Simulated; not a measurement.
# Single-point calculation, with input and output: SbPd (part 1 of 2)

- system: SbPd (P6₃/mmc, 4 atoms in the cell)
- method: DFT, PBE, plane waves, PAW, spin-orbit coupling

The structure derives from an entry of the Crystallography Open Database. Figures and captions count atoms from 1; the log counts them from 0 in places.

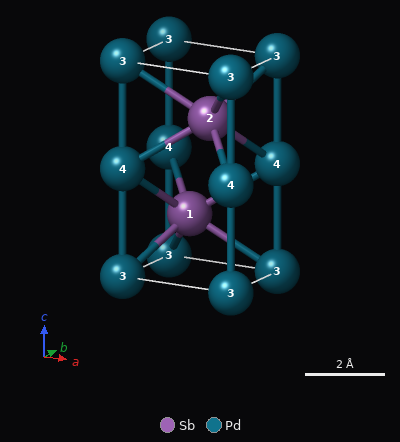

The input geometry (ball-and-stick view of the cell of the calculation, seen slightly off an axis; atoms are numbered from 1 in the order of the input).

### Summary

- outcome: converged
- space group (tolerance 0.01 Å): P6₃/mmc (194)
- electrons treated: 66
- free energy: −26925.2166 eV
- Fermi energy: 15.532 eV
- net moment of the cell: 0.00 μB
- integrated absolute moment: 0.00 μB
- pressure: 6.49 GPa
- largest force (length of the vector): 0.017 eV/Å
- hardware: 8 threads of AMD EPYC 7571, 64 GiB of memory available, shared host
- wall time: 44 s (CPU time 5.4 min)
- peak memory: 1.3 GiB

### Remarks

Settings chosen away from the usual ones: kpoints.mp_grid.shift = [0.5, 0.5, 0.5], hamiltonian.xc = "pbe". The program warns: the k-point mesh lowers the symmetry that the run can use. The cell is under a pressure of 6.5 GPa at this level, so it is not at its equilibrium volume.

### Input
```yaml
crystal:
  lattice:
    - [4.069998250613, 0.0, 0.0]
    - [-2.034999125306, 3.524721878389, 0.0]
    - [0.0, 0.0, 5.581999616]
  atoms:
    - { symbol: Sb, position: [0.3333333333333, 0.6666666666667, 0.25] }
    - { symbol: Sb, position: [0.6666666666667, 0.3333333333333, 0.75] }
    - { symbol: Pd, position: [0.0, 0.0, 0.0] }
    - { symbol: Pd, position: [0.0, 0.0, 0.5] }
basis:
  ecutwfc: 420
  ecutrho_ratio: 4
kpoints:
  mp_grid: { grid: [8, 8, 6], shift: [0.5, 0.5, 0.5] }
hamiltonian:
  xc: pbe
scf:
  occupations: { method: gaussian, width: 0.05 }
output:
  forces: true
  stress: true
  write_density: true
  write_potential: true
  elf: true
  volumetric_format: npy
magnetization:
  noncollinear: true
  spin_orbit: true
```

Launched with:
```bash
dft run input.yaml --threads 8 --pin off --max-ram 15360MiB --backend cpu --events-out ev --progress --plain --runs-dir out
```

### The program's output
```
Warning: crystal.symmetry: narrowed to the stabiliser of the k-point mesh — unitary ops 24 → 8, anti-unitary 24 → 8; excluded 32 operations that carry a point of the 8×8×6 mesh (shift [0.5, 0.5, 0.5]) off the mesh (the run samples exactly the mesh kpoints.mp_grid names, as under crystal.symmetry.detect: false, and its converged state has the mesh's symmetry, not the crystal's; ε∞, the Born charges and the force constants of a linear response (`dielectric:` by the response, `phonons.method: dfpt`) are averaged over those of the crystal's operations that the state keeps within a tolerance, where `mesh_tensors`, `unaveraged_element` or `gamma_mean_max_change_ev_ang2` stands beside them; a row that `dielectric.field_direction` solves alone is averaged likewise, with nothing beside; a Γ-centred mesh of equal divisions is mapped onto itself by every operation and keeps the whole group, as does a half-shifted one under kpoints.further_shifts: images)
Engine: dft, x86_64-unknown-linux-gnu
Pseudopotentials: kind: paw_fr
Pseudopotential: Sb, paw_fr, valence charge 15, recommended cutoff 420 eV (normal), Sb.paw#standard-fr
Pseudopotential: Pd, paw_fr, valence charge 18, recommended cutoff 420 eV (normal), Pd.paw#standard-fr
Functional definition: PBE
  parameter kappa = 0.804
  parameter beta = 0.06672455060314922
  exchange = pbe_x(kappa = kappa, mu = beta*pi^2/3)
  correlation = pbe_c(beta = beta)
non-collinear run that drives no moment, with spin-orbit: no starting moment large enough to seed its density (crystal.atoms[].spin), no starting occupations that ask for one, no magnetisation constraint and no magnetic field, so the semilocal B_xc is pinned to zero
Crystal: 4 atoms, lattice volume = 80.077 Å³
Basis set: ecut = 420 eV, 1579 PW (Γ), exchange–correlation on 60×60×80 points (8 copies of the dense FFT grid, shifted against one another)
Bands: 80, of which v1, the nominal top of the filled ones, is band 66 counted from 1 (65 counted from 0)
Symmetry: 8 space group operations + 8 with time reversal
k-points: 60 of 384
Projection manifold: j_resolved (fully-relativistic pseudo-atomic orbitals)
Non-local potential: Sb, projectors of the file, l = 0: 2, l = 1: 4, l = 2: 4, l = 3: 4
Non-local potential: Pd, projectors of the file, l = 0: 2, l = 1: 4, l = 2: 4, l = 3: 2
PAW form: soft (Blöchl's): semilocal exchange-correlation on the pseudo side does not see the compensation charge
PAW one-centre angular grid: Sb, 590 points (default); XC on 96 Gauss nodes
PAW one-centre angular grid: Pd, 590 points (default); XC on 64 Gauss nodes
Initial density: superposition of atomic densities (chi_scale 0.1, normalization cell, long waves kept (reshape's long-wave potential 0.00 eV rms))
Initial wavefunctions: pseudopotential atomic-orbital guess
Functional: x = pbe(κ = 0.804, μ = 0.2195149727645171), c = pbe(β = 0.06672455060314922)
SCF iter   1: F=—  HF=-26930.530232 eV  |F-HF|=—  |Δ(HF+E_count)|=         —  Δρ=1.64e-1  dr2=3.06e1  dr2_m=0.00e0 (ungated)  ethr=3.10e-3  |M|=0.00e0 ∫|m|=0.00e0 μB  |m|>n=0.0e0 m-floor=0.0e0 τ_xc=0.0e0  β_m=0.30  ⟨swp⟩=8.3  Hψ=12030  notcnv=0  defer=74
preconditioner: auto → Kerker (q_TF=auto, 2.642 Å⁻¹)  [metal: Δε(μ)=0.016 eV  Ē_g=7.919 eV  σ=0.050 eV  W_gap=0.18  n_scr=22 (ndim 8)  ℏωp=22.7 eV  f_vac=0.000  D(μ)=2.91/eV (n_scr^D=22)]
spin=Noncollinear: Kerker preconditioning applied to the charge; magnetization (m_x, m_y, m_z) channels mix plain (no charge-response kernel on spin).
SCF iter   2: F=—  HF=-26925.931272 eV  |F-HF|=—  |Δ(HF+E_count)|=    4.60e0  Δρ=6.07e-2  dr2=4.19e0  dr2_m=0.00e0 (ungated)  ethr=3.10e-3  |M|=0.00e0 ∫|m|=0.00e0 μB  |m|>n=0.0e0 m-floor=0.0e0 τ_xc=0.0e0  β_m=0.38  ⟨swp⟩=3.0  Hψ=4981  notcnv=0  defer=468
SCF iter   3: F=—  HF=-26925.223547 eV  |F-HF|=—  |Δ(HF+E_count)|=   7.08e-1  Δρ=2.20e-2  dr2=1.75e-1  dr2_m=0.00e0 (ungated)  ethr=3.10e-3  |M|=0.00e0 ∫|m|=0.00e0 μB  |m|>n=0.0e0 m-floor=0.0e0 τ_xc=0.0e0  β_m=0.69  ⟨swp⟩=2.1  Hψ=3574  notcnv=0  defer=464
SCF iter   4: F=—  HF=-26925.216563 eV  |F-HF|=—  |Δ(HF+E_count)|=   6.98e-3  Δρ=2.69e-3  dr2=2.85e-3  dr2_m=0.00e0 (ungated)  ethr=2.66e-4  |M|=0.00e0 ∫|m|=0.00e0 μB  |m|>n=0.0e0 m-floor=0.0e0 τ_xc=0.0e0  β_m=0.72  ⟨swp⟩=2.0  Hψ=4246  notcnv=0  defer=464
SCF iter   5: F=—  HF=-26925.216496 eV  |F-HF|=—  |Δ(HF+E_count)|=   6.62e-5  Δρ=1.19e-3  dr2=8.75e-4  dr2_m=0.00e0 (ungated)  ethr=4.31e-6  |M|=0.00e0 ∫|m|=0.00e0 μB  |m|>n=0.0e0 m-floor=0.0e0 τ_xc=0.0e0  β_m=0.86  ⟨swp⟩=2.5  Hψ=3830  notcnv=0  defer=464
SCF iter   6: F=—  HF=-26925.216610 eV  |F-HF|=—  |Δ(HF+E_count)|=   1.14e-4  Δρ=2.58e-4  dr2=5.76e-5  dr2_m=0.00e0 (ungated)  ethr=1.33e-6  |M|=0.00e0 ∫|m|=0.00e0 μB  |m|>n=0.0e0 m-floor=0.0e0 τ_xc=0.0e0  β_m=0.93  ⟨swp⟩=2.0  Hψ=2999  notcnv=0  defer=464
SCF iter   7: F=—  HF=-26925.216607 eV  |F-HF|=—  |Δ(HF+E_count)|=   2.74e-6  Δρ=4.85e-5  dr2=1.46e-6  dr2_m=0.00e0 (ungated)  ethr=8.72e-8  |M|=0.00e0 ∫|m|=0.00e0 μB  |m|>n=0.0e0 m-floor=0.0e0 τ_xc=0.0e0  β_m=0.89  ⟨swp⟩=2.0  Hψ=3888  notcnv=0  defer=464
SCF iter   8: F=—  HF=-26925.216607 eV  |F-HF|=—  |Δ(HF+E_count)|=   5.37e-7  Δρ=1.77e-5  dr2=2.71e-7  dr2_m=0.00e0 (ungated)  ethr=1.52e-10  |M|=0.00e0 ∫|m|=0.00e0 μB  |m|>n=0.0e0 m-floor=0.0e0 τ_xc=0.0e0  β_m=0.95  ⟨swp⟩=16.2  Hψ=18396  notcnv=0
SCF iter   9: F=-26925.216607 eV  HF=-26925.216607 eV  |F-HF|=9.07e-9  |Δ(HF+E_count)|=   3.82e-8  Δρ=6.00e-6  dr2=3.80e-8  dr2_m=0.00e0 (ungated)  ethr=1.52e-10  |M|=0.00e0 ∫|m|=0.00e0 μB  |m|>n=0.0e0 m-floor=0.0e0 τ_xc=0.0e0  ⟨swp⟩=8.0  Hψ=13547  notcnv=0
SCF 1 converged in 9 iterations: F = -26925.216607 eV  dr2 = 3.80e-8
  greatest PAW one-centre occupation: 0.999 electrons in one spin orbital (limit 2), on the Pd atom at site 3 (counted from 0), in its partial waves of l = 0
```

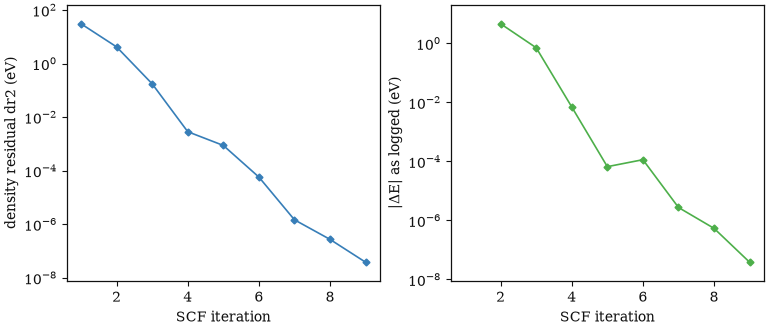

Convergence of the self-consistent field: density residual dr2 and size of the energy change against the SCF iteration. The residual falls at every step.

```
SCF converged after 9 iterations
Magnetization: |M| = 0.0000 μB,  M = (+0.0000, +0.0000, +0.0000) μB
Absolute magnetization: 0.0000 μB (∫|m|)
  site 0: m = (+0.0000, +0.0000, +0.0000) μB, |m| = 0.0000 μB  (R = 1.13 Å)
  site 1: m = (+0.0000, +0.0000, +0.0000) μB, |m| = 0.0000 μB  (R = 1.13 Å)
  site 2: m = (+0.0000, +0.0000, +0.0000) μB, |m| = 0.0000 μB  (R = 1.13 Å)
  site 3: m = (+0.0000, +0.0000, +0.0000) μB, |m| = 0.0000 μB  (R = 1.13 Å)
Free energy (F): -26925.216607 eV
Harris-Foulkes:  -26925.216607 eV  (|F-HF|=9.07e-9)
Internal energy: -26925.212879 eV  (E = F + TS)
E sigma→0 (E₀):  -26925.214743 eV
Entropy (-TS):   -0.003727 eV (-0.932 meV/atom)
Fermi energy:    15.532362 eV
--- Per-component energies (eV) ---
  E_band       = -641.256350
  E_kinetic    = 1448.607004
  E_local      = -7274.189156  (includes V_loc(G=0)·N_el)
  E_nonlocal   = 1159.618053
  E_hartree    = 3149.592822
  E_xc         = -617.560876
  E_vxc        = -620.235299  (∫ρ·V_xc dr)
  E_paw        = -16663.434067  (= ΣΔE_a)
  E_vpaw       = -1654.255335  (= ΣTr[D̂ρ^β])
  E_aug_tail   = 0.000403  (compensation charges beyond the density's cutoff)
  E_ewald      = -8127.847064
  E_smearing   = -0.003727  (= −TS)
  E_closure    = 0.000000  (closes the sum)
  Σ components = -26925.216607   (vs F -26925.216607, Δ=0.00e0)
--- Forces (eV/Å), atoms counted from 1 ---
  atom   1  Sb    -0.01464355     0.00845446     0.00000000
  atom   2  Sb     0.01464355    -0.00845446    -0.00000000
  atom   3  Pd     0.00000000     0.00000000    -0.00000000
  atom   4  Pd     0.00000000     0.00000000     0.00000000
  max |Σ_I F_I| component: 1.04e-17 eV/Å
--- Stress (GPa, compression-positive) ---
        6.546306       0.027790       0.000000
        0.027790       6.578394       0.000000
        0.000000       0.000000       6.353749
  P = ⅓ Tr σ = 6.4928 GPa (64.928 kbar)
--- Band table (eV; the first three rows and the last of 60) ---
  k-point 0: bands = ["-69.4251", "-69.4251", "-69.4102", "-69.4102", "-38.2899", "-38.2899", "-38.2499", "-38.2499", "-33.8632", "-33.8632", "-33.8251", "-33.8251", "-33.8048", "-33.8048", "-33.7332", "-33.7332", "-14.5004", "-14.5004", "-14.4884", "-14.4884", "-14.4844", "-14.4844", "-14.4794", "-14.4794", "-13.2665", "-13.2665", "-13.2577", "-13.2577", "-13.2484", "-13.2484", "-13.2436", "-13.2436", "-13.2411", "-13.2411", "-13.2388", "-13.2388", "3.5107", "3.5107", "6.5336", "6.5336", "9.5493", "9.5493", "10.2489", "10.2489", "10.4313", "10.4313", "10.6751", "10.6751", "11.4352", "11.4352", "11.5404", "11.5404", "11.8728", "11.8728", "12.1744", "12.1744", "12.9694", "12.9694", "13.1394", "13.1394", "15.2097", "15.2097", "15.2755", "15.2755", "15.9099", "15.9099", "17.7514", "17.7514", "18.0877", "18.0877", "18.6288", "18.6288", "19.9471", "19.9471", "21.3292", "21.3292", "22.1256", "22.1256", "22.1634", "22.1634"]
  k-point 1: bands = ["-69.4231", "-69.4231", "-69.4122", "-69.4122", "-38.2844", "-38.2844", "-38.2551", "-38.2551", "-33.8462", "-33.8462", "-33.8224", "-33.8224", "-33.8075", "-33.8075", "-33.7510", "-33.7510", "-14.4984", "-14.4984", "-14.4872", "-14.4872", "-14.4867", "-14.4867", "-14.4803", "-14.4803", "-13.2633", "-13.2633", "-13.2565", "-13.2565", "-13.2510", "-13.2510", "-13.2434", "-13.2434", "-13.2415", "-13.2415", "-13.2403", "-13.2403", "3.7660", "3.7660", "5.8070", "5.8070", "10.0286", "10.0286", "10.4376", "10.4376", "10.9269", "10.9269", "10.9338", "10.9338", "11.4023", "11.4023", "11.5788", "11.5788", "11.7652", "11.7652", "11.9435", "11.9435", "12.6692", "12.6692", "12.7840", "12.7840", "14.8912", "14.8912", "15.7516", "15.7516", "16.4186", "16.4186", "17.1173", "17.1173", "17.7836", "17.7836", "18.4599", "18.4599", "20.2210", "20.2210", "21.2774", "21.2774", "21.9208", "21.9208", "22.2765", "22.2765"]
```
